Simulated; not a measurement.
# SiHO (quartet): one geometry, many settings at angle O2–Si1–H3 = 101.5°

What do other methods and options give for SiHO (quartet) at this geometry, and how long do they take?

Computed with an electronic-structure code, Gaussian basis. Level: the settings change from run to run.

25 further runs of the same task are left out: 10 for a known fault of the program, 1 for a mislabelled method, 10 that didn't finish, 4 set aside as unsound or not needed.

**1. The geometry**

The geometry derives from a PBE0/def2-TZVP stationary point (not a proven minimum). One angle is set to the value named; bond lengths are kept.

3 atoms, charge 0, spin multiplicity 4.

Atoms are counted from 1 here; the program's logs count them from 0.

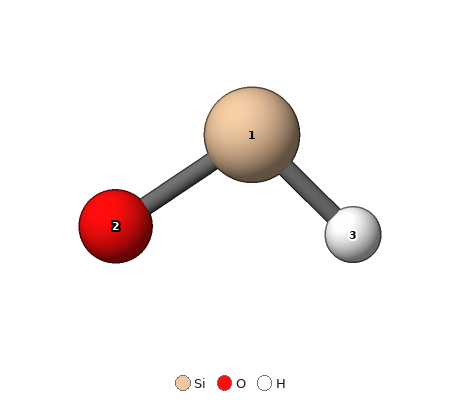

The structure; silicon light orange, oxygen red, hydrogen white; atoms are numbered from 1 in the order of the file.

**2. CCSD on ROHF/cc-pVDZ**

File in.yaml:

```yaml
crystal:
  periodic: [false, false, false]
  atoms:
    - {symbol: Si, position_ang: [0.000000, -0.169931, 0.583209]}
    - {symbol: O, position_ang: [0.000000, 0.223337, -1.099827]}
    - {symbol: H, position_ang: [0.000000, 1.189880, 1.207274]}
basis:
  gaussian: {orbitals: cc-pVDZ}
magnetization: {spin_polarized: false, initial_magnetization: 3}
correlation: {method: ccsd, electrons: outside_noble_gas}
```

Command:

```bash
$ dft run in.yaml --threads 1 --pin off --events-out ev --progress --plain --max-ram 2393MiB
```

What it wrote:

```text
Functional definition: HF
  name "HF"
  cite "Fock, Z. Phys. 61, 126 (1930) doi:10.1007/BF01340294"
  parent pbe
  exchange = exact_x
  correlation = 0
357 factors; integrals over basis functions are off by at most 1.1e-3 eV
mean field evaluation 1: about -9909.2143 eV, gradient 1.8e1 eV
mean field evaluation 2: about -9909.2439 eV, gradient 1.8e1 eV
mean field evaluation 4: about -9911.5587 eV, gradient 3.0e0 eV
mean field evaluation 8: about -9911.8135 eV, gradient 8.9e-1 eV
mean field evaluation 16: about -9911.8789 eV, gradient 9.0e-7 eV
mean field evaluation 32: about -9911.8789 eV, gradient 7.0e-3 eV
mean field evaluation 64: about -9911.8280 eV, gradient 9.7e-6 eV
mean field evaluation 96: about -9909.9349 eV, gradient 7.1e0 eV
mean field evaluation 128: about -9911.8789 eV, gradient 1.3e-6 eV
mean field evaluation 160: about -9911.5616 eV, gradient 5.2e0 eV
mean field evaluation 192: about -9904.3912 eV, gradient 8.0e-4 eV
mean field evaluation 224: about -9911.7632 eV, gradient 2.7e0 eV
mean field evaluation 256: about -9908.0544 eV, gradient 1.4e-1 eV
mean field evaluation 288: about -9908.0487 eV, gradient 3.8e-1 eV
mean field evaluation 320: about -9911.5421 eV, gradient 3.2e0 eV
mean field evaluation 352: about -9900.1490 eV, gradient 9.8e0 eV
mean field evaluation 384: about -9908.0593 eV, gradient 1.9e-1 eV
mean field -9911.87893802 eV, -364.2548324593 hartree, gradient 1.3e-6 eV, S^2 3.750000; 10 other end points of the search recorded, 0 dependent functions left out
mean field evaluation 416: about -9911.9305 eV, gradient 5.0e0 eV
mean field evaluation 448: about -9912.0025 eV, gradient 2.0e0 eV
determinant -9911.87893802 eV, -364.2548324593 hartree, with singles and doubles -9918.19150223 eV, -364.4868149152 hartree
determinant -9911.82795625 eV, -364.2529589138 hartree, with singles and doubles -9918.16599632 eV, -364.4858775905 hartree
determinant -9908.52643627 eV, -364.1316302924 hartree, with singles and doubles -9915.02749467 eV, -364.3705397820 hartree
determinant -9911.87893802 eV, -364.2548324593 hartree, with singles and doubles -9918.19513523 eV, -364.4869484257 hartree
determinant -9911.82795625 eV, -364.2529589138 hartree, with singles and doubles -9918.16940163 eV, -364.4860027331 hartree
6 core orbitals not correlated: weight in the atoms' cores, before any rotation towards them, 1.000 or more for the frozen orbitals, at most 0.000 for the correlated occupied ones
reference -9911.87893802 eV, -364.2548324593 hartree; 7, 4 occupied and 24, 27 virtual orbitals, 357 factors
second order -5.48543994 eV of doubles, -0.09942249 eV of singles
cycle   1  -6.31619612 eV  change    1.1e-6 eV  update   2.5e-6
Total energy: -9918.19513414 eV, -364.4869483855 hartree
```

Wall time 2 s (1 thread of Arm Neoverse V2, shared host).

From the report: correlation -6.3162 eV; T1 0.029; largest double amplitude 0.04.

**3. NEVPT2(11,7)/STO-3G**

Edit in.yaml of step 2 so:

```diff
@@ -7,4 +7,4 @@
 basis:
-  gaussian: {orbitals: cc-pVDZ}
+  gaussian: {orbitals: STO-3G}
 magnetization: {spin_polarized: false, initial_magnetization: 3}
-correlation: {method: ccsd, electrons: outside_noble_gas}
+correlation: {method: sc_nevpt2, electrons: all, active_space: {window: {electrons: 11, orbitals: 7}}}
```

The command is unchanged.

What it wrote:

```text
Functional definition: HF
  name "HF"
  cite "Fock, Z. Phys. 61, 126 (1930) doi:10.1007/BF01340294"
  parent pbe
  exchange = exact_x
  correlation = 0
175 factors; integrals over basis functions are off by at most 2.3e-5 eV
mean field evaluation 1: about -9791.7310 eV, gradient 1.0e1 eV
mean field evaluation 2: about -9791.7617 eV, gradient 1.0e1 eV
mean field evaluation 4: about -9792.9441 eV, gradient 1.7e0 eV
mean field evaluation 8: about -9793.0051 eV, gradient 6.2e-4 eV
mean field evaluation 16: about -9792.9291 eV, gradient 2.6e-2 eV
mean field evaluation 32: about -9792.9355 eV, gradient 8.6e-2 eV
mean field evaluation 64: about -9793.0044 eV, gradient 8.6e-6 eV
mean field -9793.00441034 eV, -359.8862741433 hartree, gradient 8.6e-6 eV, S^2 3.750000; 7 other end points of the search recorded, 0 dependent functions left out
reference -9793.00441034 eV, -359.8862741433 hartree; 13, 10 occupied and 2, 5 virtual orbitals, 175 factors
state -9793.04206941 eV, -359.8876580886 hartree
state -9793.04206941 eV, -359.8876580886 hartree; corrected -9793.88658858 eV, -359.9186935955 hartree
Total energy: -9793.88658858 eV, -359.9186935955 hartree
```

It took 0.15 s on 1 thread of Arm Neoverse V2, shared host.

From the report: 20 determinants; active occupations 2.00, 2.00, 2.00, 2.00, 1.00, 1.00, 1.00.

**4. NEVPT4(SD)(3,5)/STO-3G**

Edit in.yaml of step 3 so:

```diff
@@ -9,2 +9,3 @@
 magnetization: {spin_polarized: false, initial_magnetization: 3}
-correlation: {method: sc_nevpt2, electrons: all, active_space: {window: {electrons: 11, orbitals: 7}}}
+correlation: {method: fic_nevpt4_sd, electrons: valence, active_space: {window: {electrons: 3, orbitals: 5}, states: [{multiplicity: 4, weights: [1, 1, 1]}]}}
+scf: {lower_state_search: off}
```

Launched as before.

What it wrote:

```text
Functional definition: HF
  name "HF"
  cite "Fock, Z. Phys. 61, 126 (1930) doi:10.1007/BF01340294"
  parent pbe
  exchange = exact_x
  correlation = 0
these checks for a lower state are left out or cut short: stability, starts, cluster_reference, orbital_swaps, neighbouring_geometries, increment
243 factors; integrals over basis functions are off by at most 3.9e-8 eV
mean field evaluation 1: about -9791.7310 eV, gradient 1.0e1 eV
mean field evaluation 2: about -9791.7619 eV, gradient 1.0e1 eV
mean field evaluation 4: about -9792.9442 eV, gradient 1.7e0 eV
mean field evaluation 8: about -9793.0053 eV, gradient 6.2e-4 eV
mean field -9793.00451695 eV, -359.8862780612 hartree, gradient 8.7e-6 eV, S^2 3.750000; 0 other end points of the search recorded, 0 dependent functions left out
reference -9793.00451695 eV, -359.8862780612 hartree; 13, 10 occupied and 2, 5 virtual orbitals, 243 factors
state -9792.83441193 eV, -359.8800268170 hartree
state -9785.83156924 eV, -359.6226770949 hartree
state -9783.25250333 eV, -359.5278981705 hartree
state -9792.83441193 eV, -359.8800268170 hartree; corrected -9794.30535350 eV, -359.9340829225 hartree
state -9785.83156924 eV, -359.6226770949 hartree; corrected -9787.84952963 eV, -359.6968357713 hartree
state -9783.25250333 eV, -359.5278981705 hartree; corrected -9785.70378460 eV, -359.6179810958 hartree
Total energy: -9789.28622258 eV, -359.7496332632 hartree
Checks for a lower state left out: stability, starts, cluster_reference, orbital_swaps, neighbouring_geometries, increment
```

It took 0.3 s on 1 thread of Arm Neoverse V2, shared host.

From the report: 6 determinants; active occupations (of the averaged states) 1.00, 1.00, 0.33, 0.33, 0.33.

**5. NEVPT4(SD)(7,7)/6-31G**

File in.yaml:

```yaml
crystal:
  periodic: [false, false, false]
  atoms:
    - {symbol: Si, position_ang: [0.000000, -0.169931, 0.583209]}
    - {symbol: O, position_ang: [0.000000, 0.223337, -1.099827]}
    - {symbol: H, position_ang: [0.000000, 1.189880, 1.207274]}
basis:
  gaussian: {orbitals: 6-31G}
magnetization: {spin_polarized: false, initial_magnetization: 3}
correlation: {method: fic_nevpt4_sd, electrons: outside_noble_gas, active_space: {window: {electrons: 7, orbitals: 7}}}
scf: {lower_state_search: light}
```

The command is unchanged.

What it wrote:

```text
Functional definition: HF
  name "HF"
  cite "Fock, Z. Phys. 61, 126 (1930) doi:10.1007/BF01340294"
  parent pbe
  exchange = exact_x
  correlation = 0
247 factors; integrals over basis functions are off by at most 2.0e-4 eV
mean field evaluation 1: about -9907.0309 eV, gradient 1.9e1 eV
mean field evaluation 2: about -9907.0347 eV, gradient 1.9e1 eV
mean field evaluation 4: about -9909.5762 eV, gradient 2.9e0 eV
mean field evaluation 8: about -9909.9021 eV, gradient 2.5e-1 eV
mean field evaluation 16: about -9907.4432 eV, gradient 1.8e1 eV
mean field evaluation 32: about -9909.8537 eV, gradient 1.1e-5 eV
mean field evaluation 64: about -9909.8540 eV, gradient 4.8e-1 eV
mean field -9909.90759321 eV, -364.1823868738 hartree, gradient 3.3e-6 eV, S^2 3.750000; 8 other end points of the search recorded, 0 dependent functions left out
reference -9909.90759321 eV, -364.1823868738 hartree; 13, 10 occupied and 11, 14 virtual orbitals, 247 factors
state -9911.29252284 eV, -364.2332820990 hartree
state -9911.29252284 eV, -364.2332820990 hartree; corrected -9913.56050953 eV, -364.3166290727 hartree
state -9910.98851219 eV, -364.2221099137 hartree
state -9910.98851219 eV, -364.2221099137 hartree; corrected -9913.55607068 eV, -364.3164659477 hartree
state -9911.29252284 eV, -364.2332820990 hartree; corrected -9913.56050953 eV, -364.3166290727 hartree
the orbitals are reached from a further start. From the first start the search ends at -9910.98849114 eV, -364.2221091402 hartree
Total energy: -9913.56050953 eV, -364.3166290727 hartree
```

It took 3.7 s on 1 thread of Arm Neoverse V2, shared host.

From the report: 225 determinants; active occupations 1.98, 1.97, 1.00, 1.00, 1.00, 0.03, 0.01.

**6. BCCD(T)/cc-pVDZ**

File in.yaml:

```yaml
crystal:
  periodic: [false, false, false]
  atoms:
    - {symbol: Si, position_ang: [0.000000, -0.169931, 0.583209]}
    - {symbol: O, position_ang: [0.000000, 0.223337, -1.099827]}
    - {symbol: H, position_ang: [0.000000, 1.189880, 1.207274]}
basis:
  gaussian: {orbitals: cc-pVDZ}
magnetization: {spin_polarized: true, initial_magnetization: 3}
hamiltonian: {xc: {name: r2SCAN}, pseudopotentials: {relativity: scalar}}
correlation: {method: bccd_t, electrons: outside_noble_gas}
```

Same command.

What it wrote:

```text
Functional definition: r2SCAN
  name "r2SCAN"
  cite "Furness, Kaplan, Ning, Perdew & Sun, J. Phys. Chem. Lett. 11, 8208 (2020) doi:10.1021/acs.jpclett.0c02405"
  cite "Furness, Kaplan, Ning, Perdew & Sun, J. Phys. Chem. Lett. 11, 9248 (2020) doi:10.1021/acs.jpclett.0c03077"
  parent r2scan
  parameter k0 = 0.174
  parameter k1 = 0.065
  parameter a1 = 4.9479
  exchange = r2scan_x(k0 = k0, k1 = k1, a1 = a1)
  correlation = r2scan_c
357 factors; integrals over basis functions are off by at most 1.1e-3 eV
mean field evaluation 1: about -9948.9757 eV, gradient 1.8e1 eV
mean field evaluation 2: about -9948.9750 eV, gradient 1.8e1 eV
mean field evaluation 4: about -9950.2591 eV, gradient 4.4e0 eV
mean field evaluation 8: about -9950.3844 eV, gradient 9.8e-2 eV
mean field evaluation 16: about -9950.3846 eV, gradient 2.3e-4 eV
mean field evaluation 32: about -9950.3564 eV, gradient 7.6e-4 eV
mean field evaluation 64: about -9950.3689 eV, gradient 8.2e-2 eV
mean field evaluation 96: about -9950.3564 eV, gradient 1.0e-5 eV
mean field -9950.38461100 eV, -365.6698898412 hartree, gradient 1.2e-8 eV, S^2 3.755958; 7 other end points of the search recorded, 0 dependent functions left out
6 core orbitals not correlated: weight in the atoms' cores, before any rotation towards them, 1.000 or more for the frozen orbitals, at most 0.000 for the correlated occupied ones
reference -9927.67692829 eV, -364.8353978936 hartree; 7, 4 occupied and 24, 27 virtual orbitals, 357 factors
second order -5.88706721 eV of doubles, -0.26891736 eV of singles
cycle   1  -6.29968031 eV  change   -1.5e-1 eV  update   7.8e-2
cycle   2  -6.47338861 eV  change   -1.7e-1 eV  update   3.0e-2
cycle   3  -6.54443117 eV  change   -7.1e-2 eV  update   1.1e-2
cycle   4  -6.55011561 eV  change   -5.7e-3 eV  update   4.0e-3
cycle   5  -6.55112138 eV  change   -1.0e-3 eV  update   2.6e-3
cycle   6  -6.55150656 eV  change   -3.9e-4 eV  update   1.7e-3
cycle   7  -6.55201750 eV  change   -5.1e-4 eV  update   1.3e-3
cycle   8  -6.55216662 eV  change   -1.5e-4 eV  update   8.4e-4
cycle   9  -6.55207730 eV  change    8.9e-5 eV  update   4.0e-4
cycle  10  -6.55200120 eV  change    7.6e-5 eV  update   1.7e-4
cycle  11  -6.55205006 eV  change   -4.9e-5 eV  update   7.6e-5
cycle  12  -6.55202141 eV  change    2.9e-5 eV  update   3.8e-5
cycle  13  -6.55204511 eV  change   -2.4e-5 eV  update   1.8e-5
cycle  14  -6.55203731 eV  change    7.8e-6 eV  update   9.6e-6
perturbative correction -0.15370674 eV, -0.0056486185 hartree
Total energy: -9934.38267234 eV, -365.0818294420 hartree
Relativity: scalar
```

It took 12 s on 1 thread of Arm Neoverse V2, shared host.

From the report: ⟨S²⟩ of the determinant 3.756 (pure quartet: 3.75); correlation -6.7057 eV; largest double amplitude 0.04.

**7. CASSCF(9,8)/6-31G**

File in.yaml:

```yaml
crystal:
  periodic: [false, false, false]
  atoms:
    - {symbol: Si, position_ang: [0.000000, -0.169931, 0.583209]}
    - {symbol: O, position_ang: [0.000000, 0.223337, -1.099827]}
    - {symbol: H, position_ang: [0.000000, 1.189880, 1.207274]}
basis:
  gaussian: {orbitals: 6-31G, fitting: {mean_field: def2-universal-jkfit}}
magnetization: {spin_polarized: false, initial_magnetization: 3}
correlation: {active_space: {window: {electrons: 9, orbitals: 8}, states: [{multiplicity: 4, weights: [0.5, 1]}], root: 1}}
scf: {lower_state_search: off}
output: {forces: true}
```

Launched as before.

What it wrote:

```text
Functional definition: HF
  name "HF"
  cite "Fock, Z. Phys. 61, 126 (1930) doi:10.1007/BF01340294"
  parent pbe
  exchange = exact_x
  correlation = 0
these checks for a lower state are left out or cut short: stability, starts, cluster_reference, orbital_swaps, neighbouring_geometries, increment
223 factors; integrals over basis functions are off by at most 8.5e-2 eV
mean field evaluation 1: about -9907.0345 eV, gradient 1.9e1 eV
mean field evaluation 2: about -9908.1584 eV, gradient 2.0e1 eV
mean field evaluation 4: about -9909.7619 eV, gradient 1.6e0 eV
mean field evaluation 8: about -9909.9066 eV, gradient 2.0e-2 eV
mean field -9909.90660530 eV, -364.1823505688 hartree, gradient 2.1e-6 eV, S^2 3.750000; 0 other end points of the search recorded, 0 dependent functions left out
reference -9909.90660530 eV, -364.1823505688 hartree; 13, 10 occupied and 11, 14 virtual orbitals, 223 factors
state -9911.12034316 eV, -364.2269546124 hartree
state -9911.10880501 eV, -364.2265305934 hartree
an earlier search ended where averaged states of different weights were degenerate, so these states were given the mean of their weights and the orbitals were optimised with it; in the result, neighbours among these states lie up to 1.2e-2 eV apart
the calculation of the forces begins
Total energy: -9911.10880501 eV, -364.2265305934 hartree
Atom 0 at     0.000000    -0.169931     0.583209 Å, force     0.000000    -0.327739     2.573179 eV/Å
Atom 1 at     0.000000     0.223337    -1.099827 Å, force    -0.000000     0.137969    -3.502439 eV/Å
Atom 2 at     0.000000     1.189880     1.207274 Å, force    -0.000000     0.189770     0.929260 eV/Å
Dipole moment:     0.000000    -0.162686     0.406499 e Å
Checks for a lower state left out: stability, starts, cluster_reference, orbital_swaps, neighbouring_geometries, increment
```

Run time: 13 s. Hardware: 1 thread of Arm Neoverse V2, shared host.

From the report: 1,568 determinants; active occupations (of the averaged states) 1.98, 1.96, 1.50, 1.49, 1.01, 1.00, 0.03, 0.03.

**8. HF/cc-pVDZ**

File in.yaml:

```yaml
crystal:
  periodic: [false, false, false]
  atoms:
    - {symbol: Si, position_ang: [0.000000, -0.169931, 0.583209]}
    - {symbol: O, position_ang: [0.000000, 0.223337, -1.099827]}
    - {symbol: H, position_ang: [0.000000, 1.189880, 1.207274]}
basis:
  gaussian: {orbitals: cc-pVDZ}
magnetization: {spin_polarized: false, initial_magnetization: 3}
hamiltonian: {xc: hf}
scf: {lower_state_search: full}
output: {forces: true, orbitals: {seedname: orbitals}}
```

Launched as before.

What it wrote:

```text
Functional definition: HF
  name "HF"
  cite "Fock, Z. Phys. 61, 126 (1930) doi:10.1007/BF01340294"
  parent pbe
  exchange = exact_x
  correlation = 0
357 factors; integrals over basis functions are off by at most 1.1e-3 eV
mean field evaluation 1: about -9909.2143 eV, gradient 1.8e1 eV
mean field evaluation 2: about -9909.2439 eV, gradient 1.8e1 eV
mean field evaluation 4: about -9911.5587 eV, gradient 3.0e0 eV
mean field evaluation 8: about -9911.8135 eV, gradient 8.9e-1 eV
mean field evaluation 16: about -9911.8789 eV, gradient 8.7e-5 eV
mean field evaluation 32: about -9911.8549 eV, gradient 5.6e-2 eV
mean field evaluation 64: about -9911.8421 eV, gradient 5.5e-2 eV
mean field evaluation 96: about -9911.8320 eV, gradient 3.0e-1 eV
mean field evaluation 128: about -9911.8789 eV, gradient 3.9e-6 eV
mean field evaluation 160: about -9911.8280 eV, gradient 3.1e-5 eV
mean field evaluation 192: about -9911.8258 eV, gradient 5.9e-1 eV
mean field evaluation 224: about -9907.4620 eV, gradient 9.7e0 eV
mean field -9911.87893802 eV, -364.2548324593 hartree, gradient 6.3e-6 eV, S^2 3.750000; 9 other end points of the search recorded, 0 dependent functions left out
the calculation of the forces begins
reference -9911.87893802 eV, -364.2548324593 hartree; 13, 10 occupied and 24, 27 virtual orbitals, 357 factors
Total energy: -9911.87893802 eV, -364.2548324593 hartree
Atom 0 at     0.000000    -0.169931     0.583209 Å, force    -0.000000     0.746964     0.102523 eV/Å
Atom 1 at     0.000000     0.223337    -1.099827 Å, force     0.000000    -0.302441    -0.383867 eV/Å
Atom 2 at     0.000000     1.189880     1.207274 Å, force     0.000000    -0.444522     0.281344 eV/Å
Dipole moment:    -0.000000    -0.218220     0.383157 e Å
```

It took 0.63 s on 1 thread of Arm Neoverse V2, shared host.

[end of part 1 of 2]
